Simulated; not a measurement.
# Polarisability and absorbance of two-dimensional ZnH2S2 (model structure), part 2 of 2

Aim: how much light one layer of ZnH2S2 (model structure) absorbs, and at which energies. The structure is a model built here, which may or may not match a known phase.

DFT, PBE, plane-wave PAW, default files, scalar-relativistic, independent-particle optical response without local fields.

So far: Starting point; Relaxation.

## (3) Ground state and bands

The self-consistent density comes first; it also tells whether there is a gap, which decides the occupations and the need for a Drude term.

This step: DFT, PBE, plane-wave PAW, default files, scalar-relativistic, ground state.

The cell differs from the one that the last finished run ended in (c 33.445 → 18.780 Å).

Contents of input.yaml:

```yaml
crystal:
  lattice:
    - [3.741854719, -0.9051240989, 0.0]
    - [0.9534493689, 3.7298338668, 0.0]
    - [0.0, 0.0, 18.78]
  atoms:
    - { symbol: Zn, position: [-0.1607028097, 0.1607028097, 0.5] }
    - { symbol: S, position: [0.3378773994, 0.2012861761, 0.427217168] }
    - { symbol: S, position: [0.7987138239, 0.6621226006, 0.572782832] }
    - { symbol: H, position: [0.3428675981, -0.1243059882, 0.399381214] }
    - { symbol: H, position: [1.1243059882, 0.6571324019, 0.600618786] }
kpoints:
  mp_grid: { grid: [7, 7, 1] }
  band_path:
    path:
      - [0.0, 0.0, 0.0]
      - [0.49361508, -0.49361508, 0.0]
      - [0.50638492, 0.49361508, 0.0]
      - [0.5, 0.5, 0.0]
      - [0.0, 0.0, 0.0]
    npoints: 15
scf:
  occupations: { method: fermi_dirac, width: 0.05 }
  n_extra_bands: 9
hamiltonian:
  xc: pbe
  pseudopotentials: { kind: paw }
output:
  forces: true
  stress: true
  populations: true
  write_bands: true
```

Command:

```console
$ dft run input.yaml --threads 4 --pin off --max-ram 8192MiB --backend cpu --events-out ev --progress --plain --runs-dir out
```

Numbers of over 12 decimals in the logs are rounded to 6 here.

Output:

```text
[...]
Crystal: 5 atoms, lattice volume = 278.310 Å³
Basis set: ecut = 420 eV, 5479 PW (Γ), exchange–correlation on 54×54×256 points (8 copies of the dense FFT grid, shifted against one another)
Bands: 22, of which v1, the nominal top of the filled ones, is band 13 counted from 1 (12 counted from 0)
Symmetry: 2 space group operations
[...]
k-points: 16 of 49 (time reversal used)
[...]
SCF iter   1: F=—  HF=-5156.918940 eV  |F-HF|=—  |Δ(HF+E_count)|=         —  Δρ=9.91e-4  dr2=2.27e-3  ethr=1.77e-3  ⟨swp⟩=7.7  Hψ=2285  notcnv=0  defer=4
[...]
SCF iter   8: F=-5156.920406 eV  HF=-5156.920406 eV  |F-HF|=2.28e-9  |Δ(HF+E_count)|=   4.74e-8  Δρ=4.13e-7  dr2=5.23e-10  ethr=4.89e-11  ⟨swp⟩=6.0  Hψ=1490  notcnv=0
SCF 1 converged in 8 iterations: F = -5156.920406 eV  dr2 = 5.23e-10
[...]
NSCF: frozen V_eff on 61 k-points
SCF converged after 8 iterations
an eigenvalue changed by more than its tolerance at an iteration that met the thresholds in force, so the SCF went on 1 time: the last check found none over its tolerance
Free energy (F): -5156.920406 eV
[...]
Internal energy: -5156.920406 eV  (E = F + TS)
E sigma→0 (E₀):  -5156.920406 eV
Fermi energy:    -1.787680 eV
[...]
--- Forces (eV/Å), atoms counted from 1 ---
  atom   1  Zn     0.01099235    -0.01827176     0.00000000
  atom   2  S     -0.00776764     0.00693071     0.00146532
  atom   3  S     -0.00248379     0.01010949    -0.00146532
  atom   4  H      0.00042622     0.00108980     0.00405199
  atom   5  H     -0.00116248     0.00013403    -0.00405199
  max |Σ_I F_I| component: 7.73e-6 eV/Å
--- Stress (GPa, compression-positive) ---
       -0.005026      -0.012239       0.002415
       -0.012239       0.007955       0.001453
        0.002415       0.001453      -0.011124
  P = ⅓ Tr σ = -0.0027 GPa (-0.027 kbar)
--- Band table (eV; the first three rows and the last of 16) ---
  k-point 0: bands = [... 9 lower, -5.2861, -4.2183, -4.0286, -3.7060, 0.0485, 0.7052, 1.1739, 1.5586, ... 5 higher]
  k-point 1: bands = [... 9 lower, -5.4975, -4.5824, -4.0800, -3.7277, 0.4391, 0.9079, 1.6515, 1.9888, ... 5 higher]
  k-point 2: bands = [... 9 lower, -6.1439, -4.8199, -4.0542, -3.8344, 0.7733, 1.1054, 2.1627, 2.7462, ... 5 higher]
  k-point 15: bands = [... 9 lower, -7.4313, -5.5688, -4.8069, -4.6629, 1.6925, 2.0346, 2.0506, 2.2525, ... 5 higher]
--- Löwdin populations: 5 sites ---
  site symbol       q [e]
     0     Zn     10.7370
     1      S      6.6146
     2      S      6.6146
     3      H      0.8466
     4      H      0.8466
  spilling = 0.013097 (of n_electrons = 26.000000)
```

It took 3.7 s on 4 threads of Intel Xeon 6975P-C (Granite Rapids), shared host; peak memory 0.66 GiB; 14 s of CPU time.

Reading the cycles: dr2 is the Hartree energy of the density residual (eV), the measure of convergence; HF is the Harris–Foulkes estimate of the energy, which meets the free energy F at convergence.

This step gave:

```
free energy                  : -5156.9204 eV
Fermi energy                 : -1.788 eV
gap by band count            : 3.755 eV
electrons                    : 26
symmetry operations          : 2
gap on the k-mesh            : 3.755 eV
gap on the path              : 3.755 eV
least direct gap on the path : 3.755 eV
```

There is a gap, 3.75 eV on the path, so no carriers' term is needed. The cell is left with forces up to 0.02 eV/Å after its relaxation.

Electronic bands along the path, in eV, zero at the Fermi level; v1 is the highest filled band, c1 the lowest empty one:

```tsv
point	v4	v3	v2	v1	c1	c2	c3	c4
Γ	-3.50	-2.43	-2.24	-1.92	1.84	2.49	2.96	3.35
X	-5.87	-3.76	-3.02	-3.00	3.46	3.68	3.80	3.88
A1	-5.87	-3.76	-3.02	-3.00	3.46	3.68	3.80	3.88
Y	-5.87	-3.76	-3.02	-3.00	3.46	3.67	3.80	3.88
Γ	-3.50	-2.43	-2.24	-1.92	1.84	2.49	2.96	3.35
```

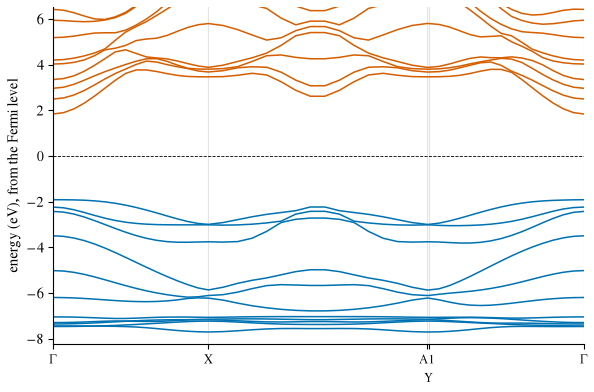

Electronic bands along the path; lines of filled and empty bands in two colours.

## (4) Spectrum

The spectrum is a sum over vertical transitions between filled and empty bands at the fixed density, so many empty bands are needed.

This step: DFT, PBE, plane-wave PAW, default files, scalar-relativistic, independent-particle optical response without local fields.

input.yaml, the sections that differ from step 3:

```yaml
kpoints:
  mp_grid: { grid: [7, 7, 1] }
scf:
  occupations: { method: fixed }
output:
  optics:
    e_range: [0, 10]
    de: 0.05
    sigma: 0.1
    nscf_kmesh: { grid: [10, 10, 1] }
    bands: { spectra_wanted_up_to: 10 }
# crystal, hamiltonian: as in step 3
```

Output:

```text
[...]
Crystal: 5 atoms, lattice volume = 278.310 Å³
Basis set: ecut = 420 eV, 5479 PW (Γ)
Bands: 18, of which v1, the nominal top of the filled ones, is band 13 counted from 1 (12 counted from 0)
Symmetry: 2 space group operations
[...]
k-points: 16 of 49 (time reversal used)
[...]
SCF iter   1: F=—  HF=-5156.919189 eV  |F-HF|=—  |Δ(HF+E_count)|=         —  Δρ=9.95e-4  dr2=2.21e-3  ethr=1.77e-3  ⟨swp⟩=4.6  Hψ=1451  notcnv=0  defer=37
[...]
SCF iter  10: F=-5156.920467 eV  HF=-5156.920467 eV  |F-HF|=1.82e-12  |Δ(HF+E_count)|=  3.00e-11  Δρ=2.86e-8  dr2=1.60e-12  ethr=1.00e-12  ⟨swp⟩=11.2  Hψ=1535  notcnv=0
SCF 1 converged in 10 iterations: F = -5156.920467 eV  dr2 = 1.60e-12
[...]
output.optics: what the bands over the 38 summed would add to eps1, eps2 and the energy-loss function is held between a lower and an upper bound (10 Lanczos steps). eps1, eps2 and their loss function (loss_summed_bands) are given on every row as the summed bands alone make them. Along an axis, on a row where the two bounds hold the loss function to about 1 % of the greater of itself and 0.5 % of |1/eps|, its cell (loss_completed) is given, with the completed eps1 and eps2 that it is formed of (a cell that is left empty reads nan in the table and null in the record). The two bounds hold it so along every axis on all 201 rows up to 10.000 eV. [rest of the remark cut]
SCF converged after 10 iterations
Free energy (F): -5156.920467 eV
[...]
Internal energy: -5156.920467 eV  (E = F + TS)
E sigma→0 (E₀):  -5156.920467 eV
Fermi energy:    -3.706060 eV
[...]
--- Band table (eV; the first three rows and the last of 16) ---
  k-point 0: bands = [... 9 lower, -5.2861, -4.2183, -4.0286, -3.7061, 0.0486, 0.7052, 1.1740, 1.5586, ... 1 higher]
  k-point 1: bands = [... 9 lower, -5.4976, -4.5824, -4.0800, -3.7277, 0.4392, 0.9079, 1.6516, 1.9889, ... 1 higher]
  k-point 2: bands = [... 9 lower, -6.1439, -4.8199, -4.0542, -3.8345, 0.7733, 1.1054, 2.1630, 2.7459, ... 1 higher]
  k-point 15: bands = [... 9 lower, -7.4313, -5.5688, -4.8069, -4.6629, 1.6925, 2.0347, 2.0506, 2.2525, ... 1 higher]
```

Run time: 12 s. Hardware: 4 threads; peak memory 0.93 GiB.

This step gave:

| Quantity | Value |
| --- | --- |
| static polarisability along x | 1.619 Å |
| onset (0.5 % absorbance, or the direct gap if higher) | 3.773 eV |
| strongest absorbance peak | 7.802 eV |
| peak absorbance | 13.87 % |
| least direct gap on the mesh | 3.755 eV |
| bands summed | 38 |
| spectra valid up to | 13.92 eV |
| program's estimate of the k-sum error in Im epsilon | 0.19 % |
| electrons in the f-sum | 13.55 |

The absorbance of the free sheet has structure finer than the step of the table below, so its rows give means over 1 eV, whole bins alone (the curve runs from 0 to 10 eV). Peaks (eV: height): E ∥ x 4.8: 10.7, 6.2: 11.7, 6.6: 11.5, 7.8: 13.9; E ∥ y 4.8: 11.2, 6.6: 13.7, 7.8: 12.7.

The absorbance of the free sheet by photon energy; means over each step:

```tsv
photon energy (eV)	E ∥ x (%)	E ∥ y (%)
3	0	0
4	1.12	1.08
5	7.69	7.46
6	9.18	9.26
7	10.1	10.3
8	12.2	11.5
9	9.28	9.79
```

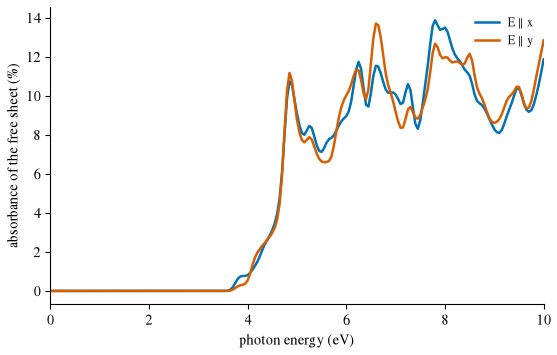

Absorbance of the free sheet, plotted against photon energy.

The Im polarisability per area has structure finer than the step of the table below, so its rows give means over 0.5 eV, whole bins alone (the curve runs from 0 to 10 eV). Peaks (eV: height): E ∥ x 4.85: 3.92, 6.25: 3.36, 6.60: 3.12, 7.80: 3.26; E ∥ y 4.85: 4.10, 6.20: 3.25, 6.60: 3.80, 7.80: 2.94.

Table of Im polarisability per area by photon energy; means over each step:

```tsv
photon energy (eV)	E ∥ x (Å)	E ∥ y (Å)
3.0	0	0
3.5	0.0197	0.00724
4.0	0.377	0.341
4.5	1.31	1.29
5.0	3.18	3.14
5.5	2.39	2.16
6.0	2.72	2.88
6.5	2.92	3.24
7.0	2.52	2.39
7.5	2.38	2.25
8.0	2.99	2.70
8.5	2.24	2.37
9.0	1.65	1.74
9.5	1.78	1.83
```

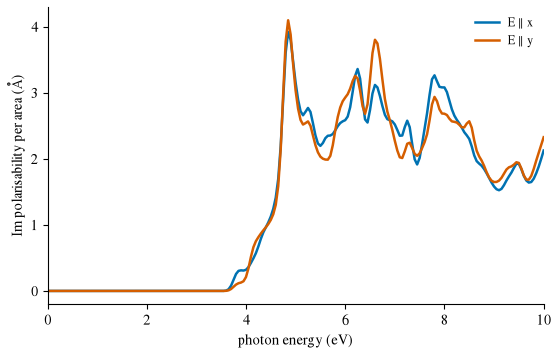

Im polarisability per area, plotted against photon energy.

Re polarisability per area against photon energy:

```tsv
photon energy (eV)	E ∥ x (Å)	E ∥ y (Å)
0	1.62	1.61
1	1.66	1.65
2	1.79	1.78
3	2.11	2.09
4	3.00	3.18
5	1.86	1.69
6	1.73	1.90
7	0.391	-0.0685
8	-0.179	0.0149
9	-0.602	-0.468
10	-0.328	-0.418
```

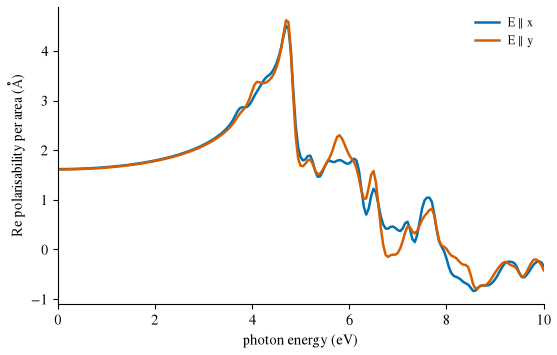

Re polarisability per area, plotted against photon energy.

## (5) Static response with local fields

Perturbation theory gives the static response with local fields and the functional's kernel, and it needs no empty bands.

This step: DFT, PBE, plane-wave PAW, default files, scalar-relativistic, static field response by perturbation theory with local fields.

input.yaml, as its differences from that of step 4:

```diff
@@ -11,2 +11,3 @@
     - { symbol: H, position: [1.1243059882, 0.6571324019, 0.600618786] }
+  periodic: [true, true, false]
 kpoints:
@@ -18,8 +19,2 @@
   pseudopotentials: { kind: paw }
-output:
-  optics:
-    e_range: [0, 10]
-    de: 0.05
-    sigma: 0.1
-    nscf_kmesh: { grid: [10, 10, 1] }
-    bands: { spectra_wanted_up_to: 10 }
+dielectric: {}
```

Output:

```text
[...]
Warning: crystal.symmetry: narrowed to the stabiliser of the run's FFT grids — unitary ops 2 → 1. A dielectric: run reduces its k-points by its symmetry operations and, unless it solves one direction alone, fills in the field directions that it does not solve by them, which is exact only for operations that map its FFT grids onto themselves: under any other, a row that it fills in would bear another direction's share of the grids' error, or an atom's Born charges a like atom's. Excluded: 1 operation. The run can therefore solve more perturbations, solve them on more k-points, or both, and cost more. [rest of the remark cut]
[...]
Crystal: 5 atoms, lattice volume = 464.717 Å³
Basis set: ecut = 420 eV, 9125 PW (Γ), exchange–correlation on 54×54×432 points (8 copies of the dense FFT grid, shifted against one another)
Bands: 18, of which v1, the nominal top of the filled ones, is band 13 counted from 1 (12 counted from 0)
Symmetry: 2 space group operations
k-points: 25 of 49 (irreducible under 1 space group operation, time reversal used)
[...]
SCF iter   1: F=—  HF=-5156.919098 eV  |F-HF|=—  |Δ(HF+E_count)|=         —  Δρ=7.75e-4  dr2=2.32e-3  ethr=1.77e-3  ⟨swp⟩=6.1  Hψ=2502  notcnv=0  defer=67
[...]
SCF iter   9: F=-5156.920396 eV  HF=-5156.920396 eV  |F-HF|=9.64e-11  |Δ(HF+E_count)|=   1.20e-9  Δρ=8.92e-8  dr2=3.30e-11  ethr=1.00e-12  ⟨swp⟩=17.2  Hψ=2813  notcnv=0
SCF 1 converged in 9 iterations: F = -5156.920396 eV  dr2 = 3.30e-11
[...]
DFPT response loops at Γ: preconditioner auto → none (the input reference at scf.mixing.eps_inf says where Resta's filter doesn't serve); β = 0.50; Broyden in place of MSR1
── the response to a field inside a basis, on 8×8×1 k-points: an SCF that follows is theirs, and a resumed run solves both again ──
Bands: 14, of which v1, the nominal top of the filled ones, is band 13 counted from 1 (12 counted from 0)
k-points: 32 of 64 (irreducible under 1 space group operation, time reversal used)
[...]
Eigensolver: Dense (32 Hₖ)
SCF iter   1: F=—  HF=-5156.917699 eV  |F-HF|=—  |Δ(HF+E_count)|=         —  Δρ=5.94e-5  dr2=5.17e-6  ethr=1.00e-1
[...]
SCF iter   4: F=-5156.917703 eV  HF=-5156.917703 eV  |F-HF|=5.68e-9  |Δ(HF+E_count)|=   1.42e-6  Δρ=1.75e-6  dr2=7.41e-9  ethr=8.84e-9
SCF 1 converged in 4 iterations: F = -5156.917703 eV  dr2 = 7.41e-9
[...]
SCF converged after 9 iterations
Free energy (F): -5156.920396 eV
[...]
Internal energy: -5156.920396 eV  (E = F + TS)
E sigma→0 (E₀):  -5156.920396 eV
Fermi energy:    -6.305797 eV
[...]
--- Band table (eV; the first three rows and the last of 25) ---
  k-point 0: bands = [... 9 lower, -7.8859, -6.8181, -6.6284, -6.3058, -2.5512, -1.8945 (-1.8945°), -1.4260 (-1.4260°), -1.0411, ... 1 higher]
  k-point 1: bands = [... 9 lower, -8.0973, -7.1822, -6.6798, -6.3275, -2.1606, -1.6919 (-1.6919°), -0.9488 (-0.9488°), -0.6114, ... 1 higher]
  k-point 2: bands = [... 9 lower, -8.7437, -7.4197, -6.6540, -6.4342, -1.8265, -1.4944, -0.4381 (-0.4381°), 0.1544, ... 1 higher]
  k-point 24: bands = [... 9 lower, -9.4561, -7.3495, -7.0820, -6.7945, -1.2588, -0.8187, -0.0286, 0.4769, ... 1 higher]
  ° read free of the cell's end (the report's vacuum.weakly_bound_levels)
--- Dielectric response (ions clamped): 3 representative field directions + reference, inside a basis on a mesh of 64 k-points (Σ response iterations 21) ---
  ε∞ (high-frequency dielectric tensor):
        1.561978     0.003108    -0.004561
        0.003108     1.558682    -0.002744
       -0.004561    -0.002744     1.136435
  α∞ (the layer's polarisability for a field applied outside it; Å, Gaussian; ε∞ is over the cell's 31.358 Å):
        1.402376     0.007755    -0.011382
        0.007755     1.394151    -0.006848
       -0.011382    -0.006848     0.340464
  Born effective charges Z* (e; rows j = field, columns β = displacement):
    site 0:
         2.00899    0.01157    0.03309
         0.01157    1.99672    0.01991
        -0.00006   -0.00003    0.35157
    site 1:
        -1.42419    0.11965   -0.00462
         0.11890   -0.91585   -0.02450
         0.01003    0.00511   -0.23013
    site 2:
        -0.92869   -0.14386   -0.02381
        -0.14312   -1.41135    0.00740
         0.00921    0.00647   -0.23013
    site 3:
        -0.00144    0.09753    0.00461
         0.09901    0.33862   -0.01294
        -0.00168   -0.01894    0.05435
    site 4:
         0.34533   -0.08489   -0.00927
        -0.08637   -0.00814    0.01014
        -0.01752    0.00739    0.05435
  Z* charge neutrality: 6.554e-3 e pre-enforcement
  solved inside a basis spanned on kpoints, on 8×8×1 k-points, its susceptibility summed on 12×12×1: ε∞ is read to err by 2.8e-3, Z* by 1.5e-2 e (field_mesh: kpoints solves on kpoints); Z* is corrected for what the basis lacks
```

Run time: 33 s. Hardware: 4 threads; peak memory 1.6 GiB.

This step gave:

| Item | Value |
| --- | --- |
| static polarisability along x | 1.402 Å |

Polarisability per area with local fields (Å):

```
 1.40  0.01 -0.01
 0.01  1.39 -0.01
-0.01 -0.01  0.34
```

Diagonal elements. Born, by row:

```tsv
atom	Z*xx (e)	Z*yy (e)	Z*zz (e)
Zn1	2.009	1.997	0.352
S2	-1.424	-0.916	-0.23
S3	-0.929	-1.411	-0.23
H4	-0.001	0.339	0.054
H5	0.345	-0.008	0.054
```

The principal values of the polarisability per area with local fields are 0.34, 1.39 and 1.41 Å.

## (6) Results

```
gap on the path                                                   : 3.75 eV
least direct gap on the path                                      : 3.75 eV
static polarisability along x                                     : 1.62 Å
onset (0.5 % absorbance, or the direct gap if higher)             : 3.77 eV
strongest absorbance peak                                         : 7.80 eV
peak absorbance                                                   : 13.9 %
static polarisability along x (static response with local fields) : 1.40 Å
```

At this level (PBE, independent particles) the ZnH2S2 sheet has a static in-plane polarisability of 1.62 Å (1.40 Å with local fields) and absorbs 0.0 % of green light at normal incidence (E ∥ x). The gap on the path is direct, 3.75 eV. In the base run the highest peak of the absorbance is 13.9 % of normally incident light, at 7.80 eV (E ∥ x, up to 10 eV). With local fields and the functional's kernel the static response is 1.40 against 1.62 for independent particles (-13 %). In the base spectrum excitons and phonon-assisted transitions are missing, and so are local fields; PBE gaps are as a rule too small, which pulls the onset down and the polarisability up. In the base run ε includes the program's bounded estimate of what the bands above those summed add. In the base run the cell is 18.8 Å high, and the in-plane polarisability is (ε − 1) times that height over 4π; a run in another cell uses its own height.

[Logs are printed without paths, hosts, clocks, repeated set-up lines and the standing remarks that a program may print on its own settings, such as how far it seeks lower states.]

[Hosts, paths, dates, database ids (printed as entryN), source tags and the programs' standing remarks are cut or masked in the printed files.]
